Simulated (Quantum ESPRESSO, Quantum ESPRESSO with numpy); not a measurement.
# What limits the mobility in CaC2, part 2 of 2

Wanted: Fröhlich constants, polaron energies and a first estimate of mobilities in CaC2. The cell was relaxed beforehand at this level; its volume lies 8.4 % under that of the starting entry.

Quantum ESPRESSO 7.5; DFT LDA, scalar-relativistic, plane waves, PseudoDojo norm-conserving pseudopotentials.

So far. Step 3 (Effective masses): The refined gap is 2.393 eV, within a few meV of the value on the ground-state mesh. Step 4 (Deformation potentials): One per cent more volume, by uniform scaling, moves the gap of 2.39 eV by +20 meV.

**9. Models fed with these numbers**

The masses and dielectric data now enter closed formulas: Feynman's polaron for polar coupling, and, with the potentials and the stiffness, relaxation times for acoustic, polar and impurity scattering.

This step: DFT LDA, scalar-relativistic, plane waves, PseudoDojo norm-conserving pseudopotentials (Quantum ESPRESSO with numpy post-processing).

This step gave:

- Fröhlich estimate of the gap shift: -228 meV, zero-point, weak-coupling estimate

Parabolic valleys; elastic rates added, polar scattering with in-scattering (Rode's ladder). Electrons at 300 K, model:

| n = N_ionised (cm^-3) | mobility (cm²/Vs) | \|S\| (uV/K) | conductivity (S/cm) | power factor (uW/cm K²) |
| --- | --- | --- | --- | --- |
| 1.00e15 | 35.8 | 1107 | 0.00573 | 0.00702 |
| 1.00e16 | 35.5 | 909 | 0.0569 | 0.047 |
| 1.00e17 | 34 | 713 | 0.544 | 0.277 |
| 1.00e18 | 28.7 | 522 | 4.6 | 1.25 |
| 1.00e19 | 21.9 | 334 | 35.1 | 3.9 |
| 1.00e20 | 18.5 | 154 | 296 | 7.02 |

Parabolic valleys; elastic rates added, polar scattering with in-scattering (Rode's ladder). Holes at 300 K, model:

| n = N_ionised (cm^-3) | mobility (cm²/Vs) | \|S\| (uV/K) | conductivity (S/cm) | power factor (uW/cm K²) |
| --- | --- | --- | --- | --- |
| 1.00e15 | 26.2 | 1047 | 0.0042 | 0.0046 |
| 1.00e16 | 26 | 849 | 0.0417 | 0.0301 |
| 1.00e17 | 25.1 | 653 | 0.402 | 0.171 |
| 1.00e18 | 21.5 | 461 | 3.44 | 0.733 |
| 1.00e19 | 15.9 | 277 | 25.4 | 1.95 |
| 1.00e20 | 12.2 | 120 | 196 | 2.81 |

Isotropic Froehlich model, one effective LO mode; binding, v, w, mass and radius near 0 K, while the mobility takes v and w at 300 K. Polarons, by row:

| carrier | Froehlich alpha | alpha hw (meV) | Feynman binding energy (meV) | v | w | model mass v²/w² (band masses) | radius (Å) | Hellwarth mobility at 300 K (cm²/Vs) |
| --- | --- | --- | --- | --- | --- | --- | --- | --- |
| electron | 2.1 | 106 | 110 | 3.22 | 2.65 | 1.47 | 16.4 | 15.3 |
| hole | 2.41 | 122 | 126 | 3.27 | 2.6 | 1.57 | 13.3 | 10.1 |

300 K, model. The mobility by carriers; values in cm²/Vs:

| carriers (cm^-3) | electron, mobility | hole, mobility |
| --- | --- | --- |
| 1.0e15 | 35.8 | 26.2 |
| 1.0e16 | 35.5 | 26 |
| 1.0e17 | 34 | 25.1 |
| 1.0e18 | 28.7 | 21.5 |
| 1.0e19 | 21.9 | 15.9 |
| 1.0e20 | 18.5 | 12.2 |

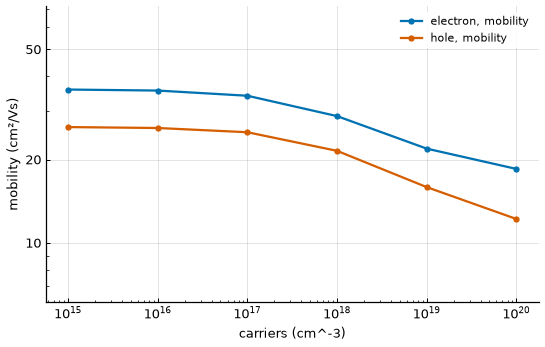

Mobility, plotted against carriers.

Models at n = N_ionised = 1e16 cm^-3; no intervalley or optical deformation scattering. Electron mobility against temperature; values in cm²/Vs:

| temperature (K) | Hellwarth polaron | acoustic | polar optical | impurity | total |
| --- | --- | --- | --- | --- | --- |
| 100 | 343 | 2770 | 2790 | 5330 | 883 |
| 150 | 68 | 1510 | 369 | 8620 | 263 |
| 200 | 31.6 | 978 | 124 | 12200 | 105 |
| 300 | 15.3 | 533 | 38.8 | 20200 | 35.5 |
| 400 | 10.8 | 346 | 21.5 | 29100 | 20 |
| 500 | 8.77 | 248 | 15.2 | 38700 | 14.3 |
| 700 | 6.89 | 149 | 10.5 | 59700 | 9.74 |

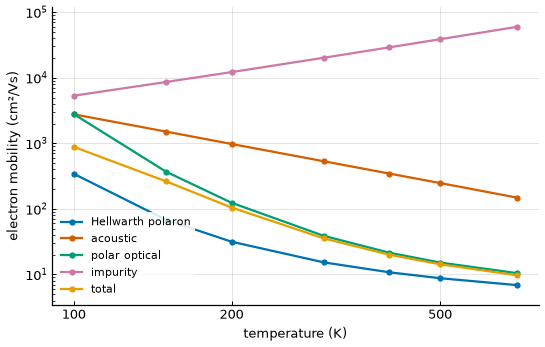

Electron mobility, plotted against temperature.

Models at n = N_ionised = 1e16 cm^-3; no intervalley or optical deformation scattering. Hole mobility against temperature; values in cm²/Vs:

| temperature (K) | Hellwarth polaron | acoustic | polar optical | impurity | total |
| --- | --- | --- | --- | --- | --- |
| 100 | 228 | 2700 | 2000 | 4790 | 755 |
| 150 | 45 | 1470 | 265 | 7790 | 203 |
| 200 | 20.9 | 954 | 89.1 | 11100 | 78.1 |
| 300 | 10.1 | 519 | 27.8 | 18400 | 26 |
| 400 | 7.19 | 337 | 15.4 | 26500 | 14.6 |
| 500 | 5.88 | 241 | 10.9 | 35300 | 10.4 |
| 700 | 4.66 | 146 | 7.55 | 54700 | 7.12 |

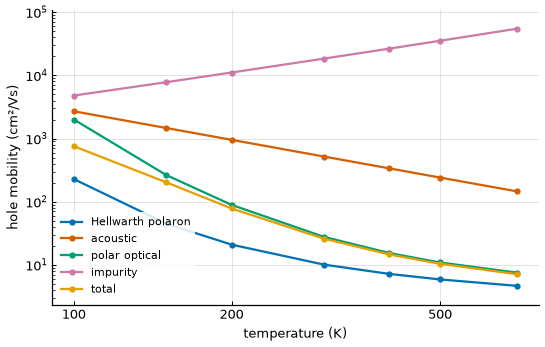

Hole mobility, plotted against temperature.

Formulas: α = (e²/4πε₀ħ)(1/ε∞ − 1/ε₀)√(m/2ħω) with the density-of-states mass of one valley; Feynman's variational v and w at temperature (Ōsaka), with Hellwarth's mobility on the conductivity mass; acoustic rate ∝ D² kT g(E)/C; Brooks–Herring impurities; elastic rates added at each energy, and the polar term solved with its in-scattering on Rode's ladder of energies E ± ħω; hydrogenic level 13.6 eV · m/ε₀² on the conductivity mass.

The models took:

| Property | Result |
| --- | --- |
| masses from | DFT LDA, scalar-relativistic, plane waves, PseudoDojo norm-conserving pseudopotentials  |
| coupling from | DFT LDA, scalar-relativistic, plane waves, PseudoDojo norm-conserving pseudopotentials  |
| ε∞ | 4.012  |
| ε static | 9.263  |
| LO energy | 50.45 meV, effective (Hellwarth-Biaggio B) |
| longitudinal modulus | 115.3 GPa |
| potential reference | deepest semicore band  |
| electron DOS mass | 0.822 m_e, one valley and band |
| electron conductivity mass | 0.8 m_e |
| electron valleys or bands | 3  |
| electron deformation potential | 4.71 eV (0.5 at least) |
| hole DOS mass | 1.08 m_e, one valley and band |
| hole conductivity mass | 0.974 m_e |
| hole valleys or bands | 1  |
| hole deformation potential | 3.53 eV (0.5 at least) |

**10. Results**

```yaml
electron_polaron: α = 2.1, binding 110 meV, Hellwarth mobility (polar modes) 15.3 cm²/Vs at 300 K
hole_polaron: α = 2.41, binding 126 meV, Hellwarth mobility (polar modes) 10.1 cm²/Vs at 300 K
electron_mobility_model_300_k_1e17_cm_minus3: 34 cm²/Vs
hole_mobility_model_300_k_1e17_cm_minus3: 25.1 cm²/Vs
froehlich_estimate_of_the_gap_shift: -228 meV, zero-point, weak-coupling estimate
```

Both carriers couple with intermediate strength, and form large polarons of raised mass. The continuum model cannot tell whether a carrier traps itself on a few atoms, as holes do in many halides and oxides. Two models stand side by side: the polaron model dresses the carrier and counts polar modes alone, while the relaxation-time model keeps the bare mass and adds acoustic and impurity scattering, so their mobilities need not agree. Hellwarth's formula also reads low where kT is well under the phonon energy, by about 3kT/2ħω. For electrons at 300 K and 1e16 cm⁻³ the polar optical scattering limits the model's mobility. For holes at 300 K and 1e16 cm⁻³ the polar optical scattering limits the model's mobility. These are closed-form models on parabolic, isotropic bands, good for trends. They leave out intervalley, optical deformation and piezoelectric scattering, so where polar coupling is weak the mobilities can be several times too high, for holes up to ten times. Semilocal functionals usually give gaps that are too small, and light masses that are too light along with them.

Wall times in the study that this comes from, which may hold more runs than are used here (LDA, CaC2, 3 atoms, cutoff 82 Ry), on shared hosts:

| program | run | k-mesh | hardware | runs | wall time |
| --- | --- | --- | --- | --- | --- |
| Quantum ESPRESSO's pw.x | SCF | 6×6×6 | 4 MPI ranks of Arm Neoverse V1 | 1 | 15 s |
| Quantum ESPRESSO's pw.x | bands at fixed density | – | 4 MPI ranks of Arm Neoverse V1 | 1 | 55 s |
| Quantum ESPRESSO's ph.x | phonons by linear response | 6×6×6 | 4 MPI ranks of Arm Neoverse V1 | 1 | 5.3 min |
| Quantum ESPRESSO's dynmat.x | zone-centre modes, IR and Raman | 6×6×6 | 1 thread of Arm Neoverse V1 | 3 | 0.46 to 0.47 s each |

Each time is that of one step. Some steps read the files of earlier runs, which need not all be listed here.

[Launcher and loader lines and one remark on files are left out of these logs.]

[Logs are printed without paths, hosts, clocks, repeated set-up lines and the standing remarks that a program may print on its own settings, such as how far it seeks lower states.]

[Hosts, paths, dates, database ids (printed as entryN), source tags and the programs' standing remarks are cut or masked in the printed files.]
